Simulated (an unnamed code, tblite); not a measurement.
# Trans-[Cr(NH3)2(CN)4]- (C4H6CrN6−): spin states and exact exchange

Is the quartet the ground state of trans-[Cr(NH3)2(CN)4]- (C4H6CrN6−)? Other spin states are computed and compared level by level.

The runs use the unnamed code, Gaussian basis; as each input shows.

Plan: doublet, relaxed (GFN1-xTB, GFN2-xTB, PBE-D4/def2-TZVPD, r2SCAN-D4/def2-TZVPD, B2PLYP/def2-TZVPD, LC-ωPBE/def2-TZVPD, HF/STO-3G, MP2/def2-SVPD); the quartet's energies come from earlier runs.

3 further runs of the same task are left out: 1 that didn't finish, 2 set aside as unsound or not needed.

### Step 1. The relaxed structure

The geometry is that of the quartet, from an earlier relaxation (PBE-D4/def2-SVP).

17 atoms, charge -1, spin multiplicity 4.

Atoms are counted from 1 here; the program's logs count them from 0.

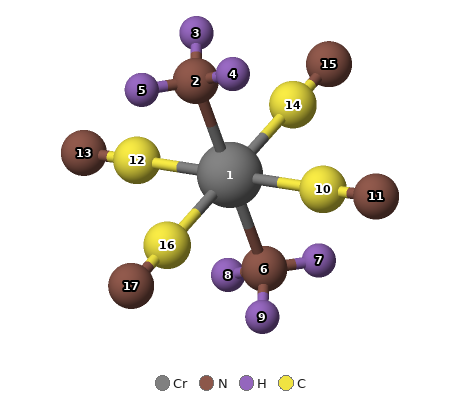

The structure; chromium grey, nitrogen brown, hydrogen purple, carbon yellow; atoms are numbered from 1 in the order of the file.

Formally the metal is d3. No spin-orbit coupling is included. The ion is computed in the gas phase, without counter-ions or solvent.

### Step 2. Relaxing the doublet

Input file in.yaml:

```yaml
crystal:
  periodic: [false, false, false]
  atoms:
    - {symbol: Cr, position_ang: [0.000085, -0.000345, -0.000055]}
    - {symbol: N, position_ang: [-0.015138, -0.003780, 2.087845]}
    - {symbol: H, position_ang: [-0.461158, 0.856340, 2.428504]}
    - {symbol: H, position_ang: [0.953563, -0.045817, 2.427779]}
    - {symbol: H, position_ang: [-0.534501, -0.821947, 2.427624]}
    - {symbol: N, position_ang: [0.014939, 0.004353, -2.087983]}
    - {symbol: H, position_ang: [0.554656, 0.809228, -2.427730]}
    - {symbol: H, position_ang: [-0.952497, 0.070771, -2.427595]}
    - {symbol: H, position_ang: [0.438854, -0.866753, -2.429042]}
    - {symbol: C, position_ang: [2.057786, 0.001668, 0.004175]}
    - {symbol: N, position_ang: [3.239294, 0.003044, 0.032013]}
    - {symbol: C, position_ang: [-2.057589, -0.002276, -0.001563]}
    - {symbol: N, position_ang: [-3.239205, -0.002734, -0.024428]}
    - {symbol: C, position_ang: [-0.002423, 2.057278, 0.000395]}
    - {symbol: N, position_ang: [-0.003960, 3.239108, 0.003102]}
    - {symbol: C, position_ang: [0.002740, -2.058170, -0.002999]}
    - {symbol: N, position_ang: [0.004544, -3.239987, -0.010053]}
basis:
  gaussian: {orbitals: def2-SVP}
total_charge: -1
magnetization: {spin_polarized: true, initial_magnetization: 1}
hamiltonian: {xc: pbe, dispersion: d4}
scf: {lower_state_search: "off"}
output: {orbitals: {seedname: orbitals}}
relax: {f_tol: 0.03, max_steps: 70}
```

Run with:

```bash
$ dft run in.yaml --threads 4 --pin off --events-out ev --progress --plain --max-ram 9574MiB
```

Standard output:

```text
Functional definition: PBE
  name "PBE"
  cite "Perdew, Burke & Ernzerhof, Phys. Rev. Lett. 77, 3865 (1996) doi:10.1103/PhysRevLett.77.3865"
  parent pbe
  parameter kappa = 0.804
  parameter beta = 0.06672455060314922
  exchange = pbe_x(kappa = kappa, mu = beta*pi^2/3)
  correlation = pbe_c(beta = beta)
these checks for a lower state are left out or cut short: stability, starts, cluster_reference, orbital_swaps, neighbouring_geometries, increment
2409 factors; their error is unknown
mean field evaluation 1: about -41551.0518 eV, gradient 7.2e1 eV
mean field evaluation 2: about -40908.0524 eV, gradient 3.5e2 eV
mean field evaluation 4: about -41421.7529 eV, gradient 2.0e2 eV
mean field evaluation 8: about -41574.0368 eV, gradient 3.5e-1 eV
mean field evaluation 16: about -41573.9550 eV, gradient 1.9e-2 eV
mean field -41573.95504960 eV, -1527.8146682338 hartree, gradient 5.1e-6 eV, S^2 1.755597; 0 other end points of the search recorded, 0 dependent functions left out
the calculation of the forces begins
reference -41573.95514643 eV, -1527.8146717925 hartree; 49, 48 occupied and 152, 153 virtual orbitals, 2409 factors
relax step   1: F+E_penalty+E_count = -41574.57224126 eV  Δ(F+E_penalty+E_count) = +0.000e0 eV  max|allowed force component| = 3.152e-1 eV/Å  Δτ_max = 0.0000 Å  (81 SCF iters, accepted)
these checks for a lower state are left out or cut short: stability, starts, cluster_reference, orbital_swaps, neighbouring_geometries, increment
2409 factors; their error is unknown
mean field -41573.95829982 eV, -1527.8147876775 hartree, gradient 9.7e-7 eV, S^2 1.755541; 0 other end points of the search recorded, 0 dependent functions left out
the calculation of the forces begins
reference -41573.95839684 eV, -1527.8147912427 hartree; 49, 48 occupied and 152, 153 virtual orbitals, 2409 factors
relax step   2: F+E_penalty+E_count = -41574.57882248 eV  Δ(F+E_penalty+E_count) = -6.581e-3 eV  max|allowed force component| = 9.127e-2 eV/Å  Δτ_max = 0.0117 Å  (41 SCF iters, accepted)
these checks for a lower state are left out or cut short: stability, starts, cluster_reference, orbital_swaps, neighbouring_geometries, increment
2409 factors; their error is unknown
mean field evaluation 32: about -41574.0789 eV, gradient 1.9e-3 eV
mean field -41573.95750771 eV, -1527.8147585680 hartree, gradient 7.5e-6 eV, S^2 1.755517; 0 other end points of the search recorded, 0 dependent functions left out
the calculation of the forces begins
reference -41573.95760483 eV, -1527.8147621369 hartree; 49, 48 occupied and 152, 153 virtual orbitals, 2409 factors
relax step   3: F+E_penalty+E_count = -41574.57972453 eV  Δ(F+E_penalty+E_count) = -9.020e-4 eV  max|allowed force component| = 5.233e-3 eV/Å  Δτ_max = 0.0064 Å  (31 SCF iters, accepted)
Total energy: -41574.57982165 eV, -1527.8376281831 hartree
Atom 0 at     0.000036    -0.000318    -0.000028 Å, force    -0.000108     0.000006    -0.000084 eV/Å
Atom 1 at    -0.014710    -0.003671     2.084937 Å, force     0.000209     0.000048     0.000046 eV/Å
Atom 2 at    -0.460006     0.856441     2.426652 Å, force     0.000158    -0.000133     0.001455 eV/Å
Atom 3 at     0.954080    -0.046046     2.424503 Å, force    -0.000055    -0.000020     0.001620 eV/Å
Atom 4 at    -0.534013    -0.821348     2.426097 Å, force     0.000132     0.000219     0.001369 eV/Å
Atom 5 at     0.014638     0.004275    -2.084992 Å, force    -0.000519    -0.000108    -0.000019 eV/Å
Atom 6 at     0.553866     0.809022    -2.425937 Å, force    -0.000008    -0.000303    -0.001381 eV/Å
Atom 7 at    -0.952822     0.070426    -2.424525 Å, force     0.000018    -0.000017    -0.001560 eV/Å
Atom 8 at     0.438513    -0.866511    -2.426990 Å, force     0.000079     0.000273    -0.001499 eV/Å
Atom 9 at     2.039765     0.001565     0.003935 Å, force    -0.004097     0.000024    -0.000415 eV/Å
Atom 10 at     3.222657     0.002851     0.032193 Å, force     0.005165    -0.000028     0.000430 eV/Å
Atom 11 at    -2.039676    -0.002306    -0.002501 Å, force     0.004093    -0.000023     0.001523 eV/Å
Atom 12 at    -3.222643    -0.002771    -0.027397 Å, force    -0.005109     0.000010    -0.001400 eV/Å
Atom 13 at    -0.002551     2.039257     0.001019 Å, force     0.000080    -0.004171    -0.000607 eV/Å
Atom 14 at    -0.004251     3.222487     0.004643 Å, force    -0.000073     0.005230     0.000590 eV/Å
Atom 15 at     0.002669    -2.040077    -0.002478 Å, force     0.000051     0.004226    -0.000292 eV/Å
Atom 16 at     0.004437    -3.223295    -0.009143 Å, force    -0.000016    -0.005233     0.000224 eV/Å
Dipole moment:    -0.000142     0.000504    -0.000126 e Å
Checks for a lower state left out: stability, starts, cluster_reference, orbital_swaps, neighbouring_geometries, increment
```

Run time: 26 s. Hardware: 4 threads of Intel Xeon Platinum 8259CL at 2.50GHz, shared host.

The steps of the relaxation:

```csv
step,energy from step 1 (eV),largest force component (eV/Å)
1,0.0000,0.3152
2,-0.0066,0.0913
3,-0.0075,0.0052
```

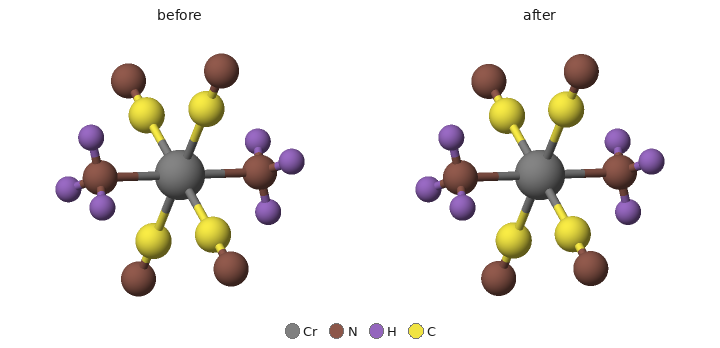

The geometry before (left) and after (right).

Close pairs (by a distance rule), those that changed most:

| bond | before (Å) | after (Å) | change (Å) |
| --- | --- | --- | --- |
| Cr1–C16 | 2.058 | 2.040 | -0.018 |
| Cr1–C14 | 2.058 | 2.040 | -0.018 |
| Cr1–C10 | 2.058 | 2.040 | -0.018 |
| Cr1–C12 | 2.058 | 2.040 | -0.018 |
| Cr1–N6 | 2.088 | 2.085 | -0.003 |
| Cr1–N2 | 2.088 | 2.085 | -0.003 |
| C14–N15 | 1.182 | 1.183 | +0.001 |
| C16–N17 | 1.182 | 1.183 | +0.001 |

### Step 3. Doublet, first pass, PBE0-D4/def2-SVP

start.molden holds the orbitals of an earlier run on this state, given as this run's starting guess.

Input file in.yaml:

```yaml
crystal:
  periodic: [false, false, false]
  atoms:
    - {symbol: Cr, position_ang: [0.000036, -0.000318, -0.000028]}
    - {symbol: N, position_ang: [-0.014710, -0.003671, 2.084937]}
    - {symbol: H, position_ang: [-0.460006, 0.856441, 2.426652]}
    - {symbol: H, position_ang: [0.954080, -0.046046, 2.424503]}
    - {symbol: H, position_ang: [-0.534013, -0.821348, 2.426097]}
    - {symbol: N, position_ang: [0.014638, 0.004275, -2.084992]}
    - {symbol: H, position_ang: [0.553866, 0.809022, -2.425937]}
    - {symbol: H, position_ang: [-0.952822, 0.070426, -2.424525]}
    - {symbol: H, position_ang: [0.438513, -0.866511, -2.426990]}
    - {symbol: C, position_ang: [2.039765, 0.001565, 0.003935]}
    - {symbol: N, position_ang: [3.222657, 0.002851, 0.032193]}
    - {symbol: C, position_ang: [-2.039676, -0.002306, -0.002501]}
    - {symbol: N, position_ang: [-3.222643, -0.002771, -0.027397]}
    - {symbol: C, position_ang: [-0.002551, 2.039257, 0.001019]}
    - {symbol: N, position_ang: [-0.004251, 3.222487, 0.004643]}
    - {symbol: C, position_ang: [0.002669, -2.040077, -0.002478]}
    - {symbol: N, position_ang: [0.004437, -3.223295, -0.009143]}
basis:
  gaussian: {orbitals: def2-SVP, initial_orbitals: start.molden}
total_charge: -1
magnetization: {spin_polarized: true, initial_magnetization: 1}
hamiltonian: {xc: pbe0, dispersion: d4}
output: {orbitals: {seedname: orbitals}}
```

Launched as before.

Standard output:

```text
Functional definition: PBE0
  name "PBE0"
  cite "Adamo & Barone, J. Chem. Phys. 110, 6158 (1999) doi:10.1063/1.478522"
  cite "Perdew, Burke & Ernzerhof, Phys. Rev. Lett. 77, 3865 (1996) doi:10.1103/PhysRevLett.77.3865"
  parent pbe
  parameter a = 0.25
  parameter kappa = 0.804
  parameter beta = 0.06672455060314922
  exchange = (1 - a)*pbe_x(kappa = kappa, mu = beta*pi^2/3) + a*exact_x
  correlation = pbe_c(beta = beta)
2107 factors; integrals over basis functions are off by at most 1.0e-3 eV
mean field evaluation 1: about -41573.0674 eV, gradient 7.3e0 eV
mean field evaluation 2: about -41573.4563 eV, gradient 4.1e-1 eV
mean field evaluation 4: about -41574.0365 eV, gradient 1.1e-2 eV
mean field evaluation 8: about -41574.0365 eV, gradient 2.7e-5 eV
mean field evaluation 16: about -41018.1852 eV, gradient 3.4e2 eV
mean field evaluation 32: about -41573.6104 eV, gradient 5.0e0 eV
mean field evaluation 64: about -41574.0342 eV, gradient 4.1e-2 eV
mean field -41574.03651790 eV, -1527.8176621388 hartree, gradient 8.3e-6 eV, S^2 1.760211; 7 other end points of the search recorded, 0 dependent functions left out
reference -41574.03658681 eV, -1527.8176646713 hartree; 49, 48 occupied and 152, 153 virtual orbitals, 2107 factors
Total energy: -41574.57942765 eV, -1527.8376137039 hartree
```

Run time: 2.3 min. Hardware: 4 threads of Intel Xeon Platinum 8259CL at 2.50GHz, shared host; peak memory 1.3 GiB.

Report: HOMO -3.24 eV, LUMO 0.96 eV (over both spins); ⟨S²⟩ 1.760 (pure: 0.75); the next solution that the search met lies 0.028 eV higher. Doubts: spin contamination.

### Step 4. Doublet, GFN1-xTB

Tight binding, by tblite at 300 K electronic temperature and without a spin-polarisation term:

```python
tblite.interface.Calculator('GFN1-xTB', numbers, positions, charge=-1, uhf=1).singlepoint()
```

Energy -893.9934 eV.

### Step 5. Doublet, GFN2-xTB

Tight binding, by tblite at 300 K electronic temperature and without a spin-polarisation term:

```python
tblite.interface.Calculator('GFN2-xTB', numbers, positions, charge=-1, uhf=1).singlepoint()
```

Energy -848.4293 eV.

### Step 6. Doublet, PBE-D4/def2-TZVPD

Edit in.yaml of step 3 so:

```diff
@@ -21,6 +21,7 @@
 basis:
-  gaussian: {orbitals: def2-SVP, initial_orbitals: start.molden}
+  gaussian: {orbitals: def2-TZVPD, initial_orbitals: start.molden}
 total_charge: -1
 magnetization: {spin_polarized: true, initial_magnetization: 1}
-hamiltonian: {xc: pbe0, dispersion: d4}
+hamiltonian: {xc: pbe, dispersion: d4}
+scf: {omitted_lower_state_checks: [starts]}
 output: {orbitals: {seedname: orbitals}}
```

Same command.

Standard output:

```text
Functional definition: PBE
  name "PBE"
  cite "Perdew, Burke & Ernzerhof, Phys. Rev. Lett. 77, 3865 (1996) doi:10.1103/PhysRevLett.77.3865"
  parent pbe
  parameter kappa = 0.804
  parameter beta = 0.06672455060314922
  exchange = pbe_x(kappa = kappa, mu = beta*pi^2/3)
  correlation = pbe_c(beta = beta)
these checks for a lower state are left out or cut short: starts
2518 factors; their error is unknown
mean field evaluation 1: about -41584.7181 eV, gradient 1.4e2 eV
mean field evaluation 2: about -41593.1208 eV, gradient 8.0e0 eV
mean field evaluation 4: about -41593.7425 eV, gradient 1.3e-2 eV
mean field evaluation 8: about -41593.6925 eV, gradient 2.9e-4 eV
mean field evaluation 16: about -41593.6925 eV, gradient 6.3e-6 eV
mean field -41593.69248836 eV, -1528.5400057298 hartree, gradient 6.3e-6 eV, S^2 1.755746; 0 other end points of the search recorded, 0 dependent functions left out
reference -41593.69258415 eV, -1528.5400092499 hartree; 49, 48 occupied and 423, 424 virtual orbitals, 2518 factors
Total energy: -41594.31480094 eV, -1528.5628752953 hartree
Checks for a lower state left out: starts
```

Wall time 87 s (4 threads of Intel Xeon Platinum 8259CL at 2.50GHz, shared host); peak memory 3.6 GiB.

HOMO -1.52 eV, LUMO -0.85 eV (over both spins); ⟨S²⟩ 1.756 (pure: 0.75). Doubts: spin contamination.

[end of part 1 of 2]
